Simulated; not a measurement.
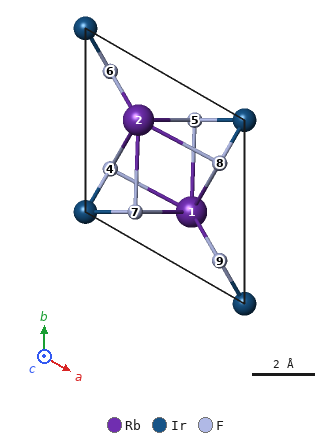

*The input geometry (ball-and-stick view of the cell of the calculation, along the c axis; atoms are numbered from 1 in the order of the input).*

# Run report: Rb$_{2}$IrF$_{6}$, single-point calculation

System: Rb$_{2}$IrF$_{6}$ (P-3m1, 9 atoms in the cell).
Method: DFT PBE, scalar-relativistic, plane waves, PAW, no spin polarisation.

The structure derives from an entry of the Crystallography Open Database. Figures and captions count atoms from 1; the log counts them from 0 in places.

### The input
```yaml
crystal:
  lattice:
    - [5.9718, 0.0, 0.0]
    - [-2.9859, 5.1717305063, 0.0]
    - [0.0, 0.0, 4.7939]
  atoms:
    - { symbol: Rb, position: [0.6666666667, 0.3333333333, 0.20338] }
    - { symbol: Rb, position: [0.3333333333, 0.6666666667, 0.79662] }
    - { symbol: Ir, position: [0.0, 0.0, 0.5] }
    - { symbol: F, position: [0.1565, 0.313, 0.2798] }
    - { symbol: F, position: [0.687, 0.8435, 0.2798] }
    - { symbol: F, position: [0.1565, 0.8435, 0.2798] }
    - { symbol: F, position: [0.313, 0.1565, 0.7202] }
    - { symbol: F, position: [0.8435, 0.687, 0.7202] }
    - { symbol: F, position: [0.8435, 0.1565, 0.7202] }
basis:
  ecutwfc: 420
  fft_grid_basis: typed
kpoints:
  mp_grid: { grid: [6, 6, 6] }
hamiltonian:
  xc: pbe
scf:
  occupations: { method: gaussian, width: 0.05 }
  n_extra_bands: 9
output:
  forces: true
  stress: false
  eigenvalues: true
  bader: false
  write_density: false
  volumetric_format: npy
  band_densities:
    - { e_range: [-0.25, 0.25] }
    - { e_range: [-1.2, 0.0] }
    - { e_range: [0.0, 1.2] }
    - { e_range: [3.16, 3.56] }
    - { e_range: [-0.22, 0.07] }
    - { e_range: [-4.23, -3.17] }
    - { e_range: [-6.03, -4.61] }
  dos:
    e_range: [-30, 8]
    de: 0.02
    method: { smearing: { sigma: 0.03, scheme: gaussian } }
    projected: { site_lists: { F: [F], Ir: [Ir], Rb: [Rb] } }
checkpoint:
  read: start.run
  write: ck
  compress: false
  write_wavefunctions: false
  write_every: 100000
```

Hardware: 2 threads of Arm Neoverse V2, 24 GiB of memory available, shared host.

Command:
```bash
dft run input.yaml --threads 2 --pin off --max-ram 4096MiB --backend cpu --events-out ev --progress --plain --runs-dir out
```

### Log
```
scf.n_extra_bands = 9 over 39 filled bands (N_el = 77.0): the run solves 48 bands
Engine: dft, aarch64-unknown-linux-gnu
Pseudopotentials: kind: paw
Pseudopotential: Rb, paw, valence charge 9, recommended cutoff 420 eV (normal), Rb.paw
Pseudopotential: Ir, paw, valence charge 17, recommended cutoff 420 eV (normal), Ir.paw
Pseudopotential: F, paw, valence charge 7, recommended cutoff 420 eV (normal), F.paw
Functional definition: PBE
  parameter kappa = 0.804
  parameter beta = 0.06672455060314922
  exchange = pbe_x(kappa = kappa, mu = beta*pi^2/3)
  correlation = pbe_c(beta = beta)
Crystal: 9 atoms, lattice volume = 148.057 Å³
Basis set: ecut = 420 eV, 2873 PW (Γ), exchange–correlation on 80×80×72 points (8 copies of the dense FFT grid, shifted against one another)
Bands: 48, of which v1, the nominal top of the filled ones, is band 39 counted from 1 (38 counted from 0)
Symmetry: 12 space group operations
Space group: P-3m1 (ITA 164), of the structure as read, at distance tolerance 5.3e-5 Å
k-points: 34 of 216
Non-local potential: Rb, projectors of the file, l = 0: 3, l = 1: 2, l = 2: 2
Non-local potential: Ir, projectors of the file, l = 0: 3, l = 1: 2, l = 2: 2, l = 3: 1
Non-local potential: F, projectors of the file, l = 0: 2, l = 1: 2, l = 2: 1
PAW form: soft (Blöchl's): semilocal exchange-correlation on the pseudo side does not see the compensation charge
PAW one-centre angular grid: Rb, 110 points (default); XC on 64 Gauss nodes
PAW one-centre angular grid: Ir, 590 points (default); XC on 64 Gauss nodes
PAW one-centre angular grid: F, 110 points (default); XC on 64 Gauss nodes
Initial density: read from a saved state, or passed on in memory by an earlier SCF of this step, an earlier step, the calling program or the single point that the run made first
Stability of the state it starts from, as read at its close in the unpolarized treatment: not read negative (Ritz values of 1 − χ₀K, real part plus size of imaginary part, from 0.94 to 1.1, by its mixing steps under the symmetry group of the SCF that read it)
Initial wavefunctions: pseudopotential atomic-orbital guess
Functional: x = pbe(κ = 0.804, μ = 0.2195149727645171), c = pbe(β = 0.06672455060314922)
iter 1 solved again at ethr=1.58e-7 eV; its pass at ethr=3.10e-3 eV (dr2=1.22e-4 eV) is discarded
SCF iter   1: F=—  HF=-23323.083238 eV  |F-HF|=—  |Δ(HF+E_count)|=         —  Δρ=1.06e-6  dr2=9.75e-10  ethr=1.58e-7  ⟨swp⟩=3.7  Hψ=11395  notcnv=0
eigensolver tolerance schedule: the retry pair's looser diagonalisation over-reported the residual by 124908.80 of it (diagonalisation noise at an unbounded share of the residual, at the tolerance the schedule requests for it); recorded, not acted on — ethr = c·dr2/N_el stays at c = 1.0e-1
preconditioner: auto → LDOS  [metal: Δε(μ)=0.003 eV  Ē_g=16.089 eV  σ=0.050 eV  W_gap=0.04  n_scr=32 (ndim 8)  ℏωp=25.3 eV  f_vac=0.099  D(μ)=23.53/eV (n_scr^D=380)  β→1.0]
SCF iter   2: F=—  HF=-23323.083237 eV  |F-HF|=—  |Δ(HF+E_count)|=   4.91e-7  Δρ=1.11e-6  dr2=6.26e-10  ethr=1.27e-12  ⟨swp⟩=8.5  Hψ=7888  notcnv=0
SCF iter   3: F=-23323.083237 eV  HF=-23323.083237 eV  |F-HF|=2.76e-10  |Δ(HF+E_count)|=  4.37e-11  Δρ=1.01e-6  dr2=5.08e-10  ethr=1.00e-12  ⟨swp⟩=1.0  Hψ=4641  notcnv=0
SCF 1 converged in 3 iterations: F = -23323.083237 eV  dr2 = 5.08e-10
  greatest PAW one-centre occupation: 1.000 electrons in one spin orbital (limit 2), on the Ir atom at site 2 (counted from 0), in its partial waves of l = 0
SCF converged after 3 iterations
Free energy (F): -23323.083237 eV
Harris-Foulkes:  -23323.083237 eV  (|F-HF|=2.76e-10)
Internal energy: -23323.053828 eV  (E = F + TS)
E sigma→0 (E₀):  -23323.068533 eV
Entropy (-TS):   -0.029409 eV (-3.268 meV/atom)
Fermi energy:    5.383150 eV
--- Per-component energies (eV) ---
  E_band       = -727.355336
  E_kinetic    = 2246.270594
  E_local      = -7766.761601  (includes V_loc(G=0)·N_el)
  E_nonlocal   = 861.120552
  E_hartree    = 2909.137165
  E_xc         = -1006.648098
  E_vxc        = -1185.666196  (∫ρ·V_xc dr)
  E_paw        = -15661.666935  (= ΣΔE_a)
  E_vpaw       = -700.605143  (= ΣTr[D̂ρ^β])
  E_aug_tail   = 0.012366  (compensation charges beyond the density's cutoff)
  E_ewald      = -4904.517871
  E_smearing   = -0.029409  (= −TS)
  E_closure    = -0.000000  (closes the sum)
  Σ components = -23323.083237   (vs F -23323.083237, Δ=0.00e0)
--- Forces (eV/Å), atoms counted from 1 ---
  atom   1  Rb     0.00000000    -0.00000000     0.03459150
  atom   2  Rb    -0.00000000     0.00000000    -0.03459150
  atom   3  Ir     0.00000000     0.00000000     0.00000000
  atom   4  F     -0.00000000     0.62475794    -0.41373085
  atom   5  F     -0.54105625    -0.31237897    -0.41373085
  atom   6  F      0.54105625    -0.31237897    -0.41373085
  atom   7  F      0.54105625     0.31237897     0.41373085
  atom   8  F      0.00000000    -0.62475794     0.41373085
  atom   9  F     -0.54105625     0.31237897     0.41373085
  max |Σ_I F_I| component: 1.11e-16 eV/Å
--- Band table (eV; the first three rows and the last of 34) ---
  k-point 0: bands = ["-87.4565", "-44.3937", "-44.3937", "-44.2789", "-19.8167", "-19.6982", "-17.9486", "-17.5885", "-17.5885", "-17.3918", "-17.3918", "-17.3041", "-4.1773", "-4.1773", "-4.0521", "-3.7930", "-3.7930", "-3.7500", "-1.4186", "-1.4186", "-1.2301", "-0.4923", "-0.2495", "-0.2495", "0.3214", "0.4365", "0.4365", "1.4908", "1.4908", "1.4956", "1.7499", "1.7499", "1.9684", "2.1375", "2.1375", "2.1751", "5.2010", "5.3056", "5.3056", "8.9114", "8.9114", "9.7676", "13.0377", "13.6305", "13.6305", "13.7709", "13.7709", "14.1108"]
  k-point 1: bands = ["-87.4565", "-44.3937", "-44.3937", "-44.2790", "-19.8048", "-19.7007", "-17.9478", "-17.5979", "-17.5979", "-17.3815", "-17.3815", "-17.3187", "-4.1618", "-4.1618", "-4.0264", "-3.8306", "-3.8306", "-3.7939", "-1.4306", "-1.4306", "-1.2076", "-0.4328", "-0.2832", "-0.2832", "0.3775", "0.4693", "0.4693", "1.5192", "1.5681", "1.5681", "1.7307", "1.7307", "1.7768", "2.1483", "2.1601", "2.1601", "5.2267", "5.2922", "5.2922", "8.8940", "8.8940", "10.1121", "13.0877", "13.0959", "13.0959", "13.7204", "13.7204", "14.7222"]
  k-point 2: bands = ["-87.4565", "-44.3937", "-44.3937", "-44.2791", "-19.7770", "-19.7098", "-17.9460", "-17.6144", "-17.6144", "-17.3631", "-17.3631", "-17.3483", "-4.1180", "-4.1180", "-3.9759", "-3.9172", "-3.9172", "-3.8769", "-1.4554", "-1.4554", "-1.1758", "-0.3424", "-0.3424", "-0.2294", "0.4373", "0.5286", "0.5286", "1.3869", "1.5738", "1.6917", "1.6917", "1.7519", "1.7519", "2.0879", "2.1753", "2.1753", "5.2652", "5.2652", "5.2722", "8.8496", "8.8496", "10.9939", "12.7813", "12.7813", "12.9224", "13.3865", "13.3865", "15.0416"]
  k-point 33: bands = ["-87.4565", "-44.3937", "-44.3937", "-44.2791", "-19.7280", "-19.7280", "-17.9139", "-17.6447", "-17.6447", "-17.3814", "-17.3814", "-17.3401", "-4.0740", "-4.0740", "-3.9849", "-3.7919", "-3.7919", "-3.7785", "-1.4844", "-1.4844", "-1.0196", "-0.5105", "-0.5105", "0.0204", "0.3844", "0.3844", "0.6160", "1.3638", "1.3657", "1.3657", "1.3956", "1.8506", "1.8506", "1.9011", "2.0883", "2.0883", "5.2867", "5.2867", "5.4153", "8.7077", "8.7077", "12.8015", "13.2053", "13.2053", "13.4816", "13.8501", "14.1047", "14.1047"]
--- Band densities, each state counted as filled ---
  window                                       electrons  max residual (eV)  cut levels
  e_range: [-0.25, 0.25]                        6.000000             3.1e-6           0
  e_range: [-1.2, 0]                            5.092593             1.9e-6           0
  e_range: [0, 1.2]                             0.907407             3.1e-6           0
  e_range: [3.16, 3.56]                         4.000000             1.5e-4           0
  e_range: [-0.22, 0.07]                        6.000000             3.1e-6           0
  e_range: [-4.23, -3.17]                      18.000000             1.2e-6           0
  e_range: [-6.03, -4.61]                      12.000000             1.4e-6           0
```

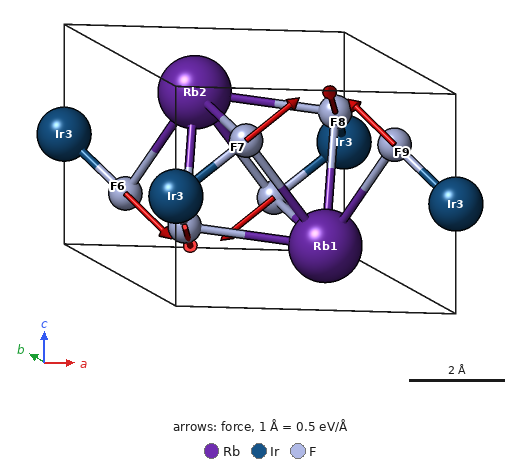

*Forces on the atoms as red arrows (ball-and-stick view of the cell of the calculation, seen slightly off an axis; atoms are numbered from 1 in the order of the input); the smallest are left out.*

The largest act on all 6 F atoms (0.75 eV/Å). The geometry is not a stationary point of this energy.

### Summary

```csv
quantity,value
outcome,converged
space group (tolerance 0.01 Å),P-3m1 (164)
electrons treated,77
free energy,−23323.0832 eV
Fermi energy,5.383 eV
gap on the k-point mesh,none (metallic)
largest force (length of the vector),0.749 eV/Å
wall time,5.6 s (CPU time 11 s)
peak memory,0.5 GiB
```

### Remarks

Spin–orbit coupling is left out, which matters for Ir. The cell holds an odd number of electrons but the run has no spin polarisation, so it comes out as a metal.
